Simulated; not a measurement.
## Run report: Ti36SO17, single-point calculation (part 1 of 2)

- system: Ti36SO17 (defect cell, 54 atoms in the cell)
- method: DFT PBE, scalar-relativistic, plane waves, PAW, spin-polarised

The structure derives from an entry of the Crystallography Open Database.

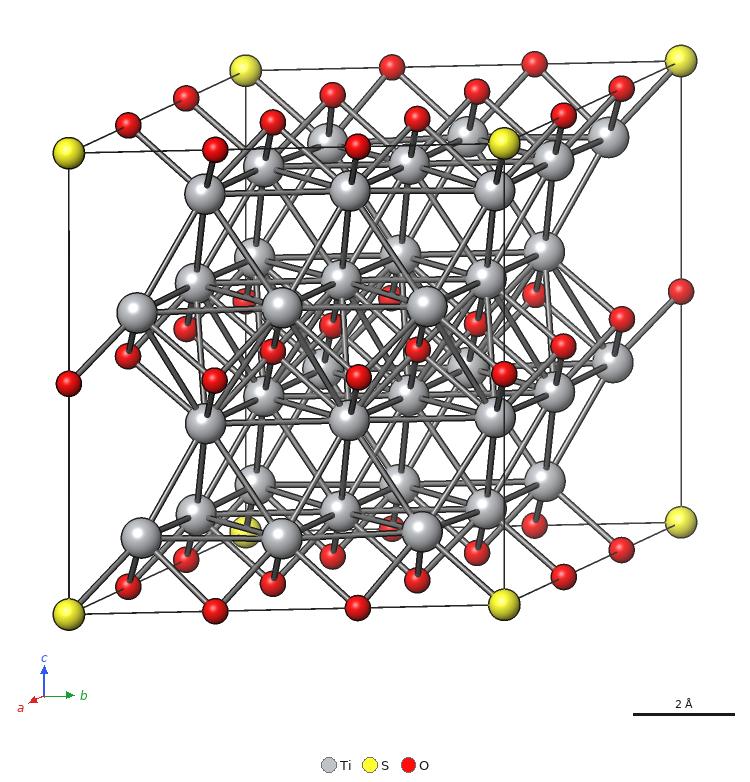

The structure (ball-and-stick view of the cell of the calculation, seen slightly off an axis). An atom can appear more than once, as a periodic image.

### Input
```yaml
crystal:
  lattice:
    - [8.7582, 0.0, 0.0]
    - [-4.3791, 7.584824, 0.0]
    - [0.0, 0.0, 9.426]
  atoms:
    - { symbol: Ti, position: [0.236914265, 0.1183361361, 0.1420186184] }
    - { symbol: Ti, position: [0.2227768164, 0.1112518059, 0.6312738051] }
    - { symbol: Ti, position: [0.2222412198, 0.4443878986, 0.1332362596] }
    - { symbol: Ti, position: [0.2232664145, 0.4465441108, 0.6307020092] }
    - { symbol: Ti, position: [0.2222078835, 0.7775845621, 0.1332652085] }
    - { symbol: Ti, position: [0.2232954927, 0.7765082004, 0.6306654605] }
    - { symbol: Ti, position: [0.5563372831, 0.1125555069, 0.1348331666] }
    - { symbol: Ti, position: [0.5550832862, 0.1100788778, 0.635647296] }
    - { symbol: Ti, position: [0.5562985738, 0.4435276143, 0.1347411015] }
    - { symbol: Ti, position: [0.5550929698, 0.444735625, 0.635660165] }
    - { symbol: Ti, position: [0.5554997716, 0.7776598987, 0.1332369941] }
    - { symbol: Ti, position: [0.5532158149, 0.776471252, 0.6306619377] }
    - { symbol: Ti, position: [0.8815482061, 0.118356502, 0.1420548916] }
    - { symbol: Ti, position: [0.8885235839, 0.1112313644, 0.6312604896] }
    - { symbol: Ti, position: [0.887207051, 0.4434492931, 0.1347809792] }
    - { symbol: Ti, position: [0.8897429573, 0.4447462082, 0.6356691076] }
    - { symbol: Ti, position: [0.8815066145, 0.762913314, 0.1420056121] }
    - { symbol: Ti, position: [0.8885775443, 0.7770258112, 0.6312648642] }
    - { symbol: Ti, position: [0.1113512665, 0.2226529535, 0.3686058383] }
    - { symbol: Ti, position: [0.1184484778, 0.2368618848, 0.8578275168] }
    - { symbol: Ti, position: [0.1101650928, 0.5549588543, 0.3640931647] }
    - { symbol: Ti, position: [0.1126715863, 0.5562264502, 0.8651624953] }
    - { symbol: Ti, position: [0.1113380741, 0.8884783131, 0.3685351969] }
    - { symbol: Ti, position: [0.1184411056, 0.88134124, 0.8578243427] }
    - { symbol: Ti, position: [0.4466229163, 0.2232139255, 0.3691101771] }
    - { symbol: Ti, position: [0.4445155395, 0.2220892484, 0.8666351366] }
    - { symbol: Ti, position: [0.4448285963, 0.5549743296, 0.3641241548] }
    - { symbol: Ti, position: [0.4436102705, 0.5561679036, 0.8650661745] }
    - { symbol: Ti, position: [0.4448158348, 0.8895962187, 0.3641190318] }
    - { symbol: Ti, position: [0.443634278, 0.8872010965, 0.8651127136] }
    - { symbol: Ti, position: [0.7766269495, 0.2231864819, 0.3691312746] }
    - { symbol: Ti, position: [0.7777172855, 0.2221797586, 0.8666394137] }
    - { symbol: Ti, position: [0.776604615, 0.5531752337, 0.3690989317] }
    - { symbol: Ti, position: [0.7776830482, 0.5552767121, 0.8666133993] }
    - { symbol: Ti, position: [0.7771890946, 0.888470067, 0.3686103633] }
    - { symbol: Ti, position: [0.7629543507, 0.8813462181, 0.8577671511] }
    - { symbol: S, position: [-4.53895e-05, -0.0001360895, -0.0001221598] }
    - { symbol: O, position: [-2.58691e-05, -0.0001442804, 0.4999392166] }
    - { symbol: O, position: [-1.51156e-05, 0.3362390027, -6.15027e-05] }
    - { symbol: O, position: [-5.27179e-05, 0.3343933934, 0.4999023926] }
    - { symbol: O, position: [-6.56267e-05, 0.6634979694, -6.01724e-05] }
    - { symbol: O, position: [-4.37209e-05, 0.6653449068, 0.4998642943] }
    - { symbol: O, position: [0.3363525307, -0.0001321167, -3.90742e-05] }
    - { symbol: O, position: [0.3344683804, -0.0001336779, 0.4998578418] }
    - { symbol: O, position: [0.3363601754, 0.3362404607, -6.32972e-05] }
    - { symbol: O, position: [0.3344559796, 0.3343864341, 0.4999089313] }
    - { symbol: O, position: [0.333344952, 0.6665608415, 8.60343e-05] }
    - { symbol: O, position: [0.3332390394, 0.6664940322, 0.4966890152] }
    - { symbol: O, position: [0.6635822163, -0.0001447771, -5.11415e-05] }
    - { symbol: O, position: [0.6654241617, -0.0001577521, 0.4999138795] }
    - { symbol: O, position: [0.6666242713, 0.333137082, -0.0001725776] }
    - { symbol: O, position: [0.6666259271, 0.3331813094, 0.5030390377] }
    - { symbol: O, position: [0.6635704276, 0.6634828738, -0.0001117179] }
    - { symbol: O, position: [0.6654213893, 0.6653108532, 0.4999155234] }
magnetization:
  spin_polarized: true
basis:
  ecutwfc: 420
  fft_grid_basis: typed
kpoints:
  mp_grid: { grid: [3, 3, 1] }
hamiltonian:
  xc: pbe
  pseudopotentials: { kind: paw }
scf:
  occupations: { method: gaussian, width: 0.05 }
  n_extra_bands: 20
output:
  forces: true
  stress: false
  eigenvalues: true
  bader: false
  write_density: false
  volumetric_format: npy
  populations: true
  band_densities:
    - { e_range: [-0.25, 0.25] }
    - { e_range: [-1.2, 0.0] }
    - { e_range: [0.0, 1.2] }
  dos:
    e_range: [-30, 8]
    de: 0.02
    method: { smearing: { sigma: 0.03, scheme: gaussian } }
    projected: { site_lists: { O: [O], S: [S], Ti: [Ti] } }
checkpoint:
  read: start.run
  write: ck
  compress: false
  write_wavefunctions: false
  write_every: 100000
```

Run on 8 threads of Arm Neoverse N1, 98 GiB of memory available, shared host.

Launch command:
```bash
dft run input.yaml --threads 8 --pin off --max-ram 16384MiB --backend cpu --events-out ev --progress --plain --runs-dir out
```

### The program's output
```
Warning: checkpoint.read: spin seed differs: saved 03aa3efa70b6…, current fabeab18c3a5…; the loaded state replaces the seed-built initial guess (but the starting_ns of a DFT+U solve that opens without the state's occupation matrices), so the run may converge into the producing seed's basin, or, where the symmetry group that follows from this deck's starting moments and starting_ns does not hold the saved magnetisation, lose that magnetisation at its first build. Where atoms have moved since the state was saved, this difference can also decide whether moments are moved with them. A self-consistent run of this deck without the state starts from its starting moments and, under a DFT+U term, its starting_ns
scf.n_extra_bands = 20 over 270 filled bands (N_el = 540.0): the run solves 290 bands
Engine: dft, aarch64-unknown-linux-gnu
Pseudopotentials: kind: paw
Pseudopotential: Ti, paw, valence charge 12, recommended cutoff 420 eV (normal), Ti.paw
Pseudopotential: S, paw, valence charge 6, recommended cutoff 420 eV (normal), S.paw
Pseudopotential: O, paw, valence charge 6, recommended cutoff 420 eV (normal), O.paw
Functional definition: PBE
  parameter kappa = 0.804
  parameter beta = 0.06672455060314922
  exchange = pbe_x(kappa = kappa, mu = beta*pi^2/3)
  correlation = pbe_c(beta = beta)
Crystal: 54 atoms, lattice volume = 626.164 Å³
Basis set: ecut = 420 eV, 12253 PW (Γ), exchange–correlation on 120×120×128 points (8 copies of the dense FFT grid, shifted against one another)
Bands: 290, of which v1, the nominal top of the filled ones, is band 270 counted from 1 (269 counted from 0)
Symmetry: 1 space group operations
Space group: P1 (ITA 1), of the structure as read, at distance tolerance 8.6e-5 Å
k-points: 5 of 9 (time reversal used)
Non-local potential: Ti, projectors of the file, l = 0: 3, l = 1: 2, l = 2: 3, l = 3: 1
Non-local potential: S, projectors of the file, l = 0: 2, l = 1: 2, l = 2: 2
Non-local potential: O, projectors of the file, l = 0: 2, l = 1: 2, l = 2: 1
PAW form: soft (Blöchl's): semilocal exchange-correlation on the pseudo side does not see the compensation charge
PAW one-centre angular grid: Ti, 590 points (default); XC on 64 Gauss nodes
PAW one-centre angular grid: S, 110 points (default); XC on 64 Gauss nodes
PAW one-centre angular grid: O, 110 points (default); XC on 64 Gauss nodes
Initial density: read from a saved state, or passed on in memory by an earlier SCF of this step, an earlier step, the calling program or the single point that the run made first
Stability of the state it starts from, as read at its close in the collinear treatment: not read negative (Ritz values of 1 − χ₀K, real part plus size of imaginary part, from 1.2 to 1.3, by its mixing steps under no symmetry); its run was given moments
Initial wavefunctions: pseudopotential atomic-orbital guess
Functional: x = pbe(κ = 0.804, μ = 0.2195149727645171), c = pbe(β = 0.06672455060314922)
iter 1 solved again at ethr=5.48e-8 eV; its pass at ethr=3.10e-3 eV (dr2=2.96e-4 eV) is discarded
SCF iter   1: F=—  HF=-100586.286054 eV  |F-HF|=—  |Δ(HF+E_count)|=         —  Δρ=4.60e-7 (↑4.55e-7 ↓4.60e-7)  dr2=1.02e-8  dr2_m=6.61e-12  M=-0.000 μB ∫|m|=0.000 μB  β_m=0.30  ethr=5.48e-8  ⟨swp⟩=4.4  Hψ=19586  notcnv=0
eigensolver tolerance schedule: the retry pair's looser diagonalisation over-reported the residual by 28939.84 of it (diagonalisation noise at 1.05 of the residual, at the tolerance the schedule requests for it); recorded, not acted on — ethr = c·dr2/N_el stays at c = 1.0e-1
preconditioner: auto → Resta (q_TF=auto, 2.662 Å⁻¹)  ε∞=11.3  [insulator: Δε(μ)=0.067 eV  Ē_g=7.348 eV  σ=0.050 eV  W_gap=0.63  n_scr=210 (ndim 8)  ℏωp=23.6 eV  f_vac=0.000  D(μ)=12.87/eV (n_scr^D=70)  ε∞_Penn≈11.3]
spin=Collinear: Resta preconditioning applied to the charge; magnetization (m = ρ↑ − ρ↓) channel mixes plain (no charge-response kernel on spin).
SCF iter   2: F=—  HF=-100586.286921 eV  |F-HF|=—  |Δ(HF+E_count)|=   8.67e-4  Δρ=2.45e-7 (↑2.45e-7 ↓2.42e-7)  dr2=2.61e-9  dr2_m=4.57e-12  M=-0.000 μB ∫|m|=0.000 μB  β_m=0.32  ethr=1.90e-12  ⟨swp⟩=9.2  Hψ=10290  notcnv=0
SCF iter   3: F=-100586.286921 eV  HF=-100586.286921 eV  |F-HF|=8.73e-10  |Δ(HF+E_count)|=  1.60e-10  Δρ=1.72e-7 (↑1.69e-7 ↓1.72e-7)  dr2=1.41e-9  dr2_m=3.35e-12  M=-0.000 μB ∫|m|=0.000 μB  ethr=1.00e-12  ⟨swp⟩=1.0  Hψ=6088  notcnv=0
SCF 1 converged in 3 iterations: F = -100586.286921 eV  dr2 = 1.41e-9
  greatest PAW one-centre occupation: 0.999 electrons in one spin orbital (limit 2), on the Ti atom at site 10 (counted from 0), in its partial waves of l = 0
NSCF: frozen V_eff on 5 k-points
SCF converged after 3 iterations
Stability not told: the check came to no verdict; the value that it reports is 4.5e-1 (residual 3.3e-3): no lower mode is shown, and none is ruled out
Magnetization: -0.0000 μB (270.0000 up, 270.0000 down)
Absolute magnetization: 0.0000 μB (∫|ρ↑−ρ↓|, with the PAW one-centre terms)
Spin contamination: 0.0000 ħ² per cell (⟨S²⟩ above its minimum at these occupations)
Per-site moments (μB) at R_I (Å): [(2.1856854797672666e-7, 0.8781166481711491), (-1.714726539102935e-7, 0.8641231245798441), (-3.029220223008314e-7, 0.8667327501823332), (-3.141575067533931e-7, 0.8631855569142152), (-2.4611763905984155e-7, 0.8667694998847219), (-3.402545064025487e-7, 0.8631192126190748), (1.0596058830363022e-7, 0.8652792934537376), (4.965931971706141e-7, 0.8678131110729489), (7.608500267431396e-8, 0.8650721714015684), (5.195948329258305e-7, 0.8678046781112586), (-3.846157956631543e-7, 0.8666889651167174), (-3.1991356792298124e-7, 0.8631584876685369), (2.0771982720505036e-7, 0.8781991556466869), (-2.557750206667546e-7, 0.864151872354511), (1.1329245693997272e-7, 0.865289840806373), (5.067083575395781e-7, 0.8679002226182385), (2.006516150013028e-7, 0.8779811619564734), (-2.3198423427713287e-7, 0.8641713132212502), (-1.9635758370483842e-7, 0.8641066046191874), (2.0148407500368786e-7, 0.8780911682894947), (5.155684332238411e-7, 0.8677127433741526), (5.075232528113507e-8, 0.8651278238527959), (-2.531025984085732e-7, 0.8641279154622565), (2.2462600030401324e-7, 0.878114372489866), (-3.4941035830755357e-7, 0.8631205725137705), (-2.735592111004959e-7, 0.866669331951766), (5.867685131353024e-7, 0.867730041189355), (4.669450230349103e-8, 0.8651673612909857), (5.631764072664814e-7, 0.8677240846822881), (6.786675428255675e-8, 0.8651706325152829), (-3.6754263668235624e-7, 0.8630532056838266), (-2.0887270660088204e-7, 0.8665129397468097), (-3.5132842086734294e-7, 0.8631242927463484), (-2.3073581834815737e-7, 0.8667973695566926), (-1.1343963668956838e-7, 0.864065400689259), (2.2694143915123326e-7, 0.8781716255519422), (-2.9708266604714287e-8, 0.9246031972947796), (5.787319359993209e-9, 0.864065400689259), (1.942544674106222e-8, 0.8651278238527959), (-7.448713452185048e-10, 0.8641407703169106), (1.815982861247377e-8, 0.8651855539697016), (1.2196494567889027e-9, 0.8642071582226778), (1.6783407818081797e-8, 0.8652010496334815), (-4.5352275127915775e-9, 0.8641563214759851), (1.7423957626530922e-8, 0.8650721714015684), (-4.365210556341117e-9, 0.8642526661262601), (1.699139002060999e-8, 0.8666889651167174), (-9.800493257519779e-9, 0.8631192126190748), (1.784236667590862e-8, 0.8651706325152829), (-5.083506710797235e-9, 0.8642167257782049), (1.5987395929068038e-8, 0.8665129397468097), (-1.0207489107009095e-8, 0.8630532056838266), (1.872319928299813e-8, 0.8651673612909857), (-2.74097797396317e-9, 0.8642002383144389)]
Free energy (F): -100586.286921 eV
Harris-Foulkes:  -100586.286921 eV  (|F-HF|=8.73e-10)
Internal energy: -100586.270835 eV  (E = F + TS)
E sigma→0 (E₀):  -100586.278878 eV
Entropy (-TS):   -0.016086 eV (-0.298 meV/atom)
Fermi energy:    16.156876 eV
--- Per-component energies (eV) ---
  E_band       = -4165.301877
  E_kinetic    = 13049.983405
  E_local      = -30339.990398  (includes V_loc(G=0)·N_el)
  E_nonlocal   = 1119.367585
  E_hartree    = 12471.353015
  E_xc         = -4923.362555
  E_vxc        = -6165.893208  (∫ρ·V_xc dr)
  E_paw        = -41009.912854  (= ΣΔE_a)
  E_vpaw       = -6771.520079  (= ΣTr[D̂ρ^β])
  E_aug_tail   = 0.045024  (compensation charges beyond the density's cutoff)
  E_ewald      = -50953.754057
  E_smearing   = -0.016086  (= −TS)
  E_closure    = -0.000000  (closes the sum)
  Σ components = -100586.286921   (vs F -100586.286921, Δ=0.00e0)
--- Forces (eV/Å), atoms counted from 1 ---
  atom   1  Ti     0.01068731     0.00643429     0.00799060
  atom   2  Ti    -0.00955892    -0.00322428    -0.00098178
  atom   3  Ti    -0.00039791     0.00276560    -0.00305770
  atom   4  Ti     0.00205423    -0.00197282    -0.00637509
  atom   5  Ti     0.00265219    -0.00014584    -0.00772077
  atom   6  Ti    -0.00067516     0.00127252    -0.00239214
  atom   7  Ti    -0.00280719     0.00753143    -0.01612319
  atom   8  Ti    -0.00113585    -0.01036762     0.01151818
  atom   9  Ti     0.00945775    -0.00452976    -0.00907363
  atom  10  Ti    -0.01142076     0.00429068     0.00924477
  atom  11  Ti    -0.00220577    -0.00571794    -0.00200322
  atom  12  Ti     0.00334434     0.00227704    -0.00392274
  atom  13  Ti    -0.01381707     0.00521521     0.00694738
  atom  14  Ti     0.00983279    -0.00337853    -0.00085033
  atom  15  Ti    -0.00432265     0.00127353    -0.01333823
  atom  16  Ti     0.00828599     0.00472365     0.00960119
  atom  17  Ti    -0.00253553    -0.01364255     0.00873561
  atom  18  Ti    -0.00413407     0.01055270    -0.00198294
  atom  19  Ti     0.00026173    -0.00799777    -0.00186095
  atom  20  Ti     0.00206311     0.00945458    -0.01088126
  atom  21  Ti    -0.00935878    -0.00529348    -0.00086395
  atom  22  Ti     0.00862711     0.00567387    -0.00020096
  atom  23  Ti    -0.00537152     0.00363950     0.00425322
  atom  24  Ti     0.00930215    -0.00397636    -0.01002911
  atom  25  Ti     0.00058527    -0.00086149     0.00795684
  atom  26  Ti    -0.00332744     0.00264871    -0.00142294
  atom  27  Ti     0.01074661    -0.00532596    -0.00428953
  atom  28  Ti    -0.00989964     0.00785062     0.00880740
  atom  29  Ti     0.00088137     0.01283899    -0.00112084
  atom  30  Ti     0.00086033    -0.01323978     0.00302024
  atom  31  Ti    -0.00076064    -0.00116612     0.00854443
  atom  32  Ti     0.00205801    -0.00583058    -0.00185596
  atom  33  Ti    -0.00029729     0.00076002     0.00805265
  atom  34  Ti    -0.00172781     0.00285430     0.00163551
  atom  35  Ti     0.00464808     0.00237443    -0.00202660
  atom  36  Ti    -0.00780269    -0.00376973    -0.00461286
  atom  37  S     -0.00134553    -0.00152843    -0.00066064
  atom  38  O     -0.00019804    -0.00034570     0.00030642
  atom  39  O     -0.00742156     0.00835477     0.00095021
  atom  40  O     -0.00377462     0.00814443     0.00192710
  atom  41  O      0.00775335    -0.01184563     0.00041274
  atom  42  O      0.00618225    -0.01007171     0.00303664
  atom  43  O      0.01027711    -0.00077039    -0.00103341
  atom  44  O      0.01138053    -0.00126058     0.00454242
  atom  45  O      0.00435328     0.00731985    -0.00196639
  atom  46  O      0.00745248     0.00895663     0.00172865
  atom  47  O     -0.00067647    -0.00130327     0.00076102
  atom  48  O      0.00115638     0.00063144     0.00068391
  atom  49  O     -0.00850709     0.00283757    -0.00177846
  atom  50  O     -0.01098617    -0.00046079    -0.00076562
  atom  51  O     -0.00309931     0.00318717    -0.00412667
  atom  52  O      0.00004804     0.00094376     0.00616686
```

Cost: the run behind this (54 atoms in its input, 3 SCF iterations) took 17 min (wall time) on 8 threads of Arm Neoverse N1. The machine was shared, and the program was a development build.
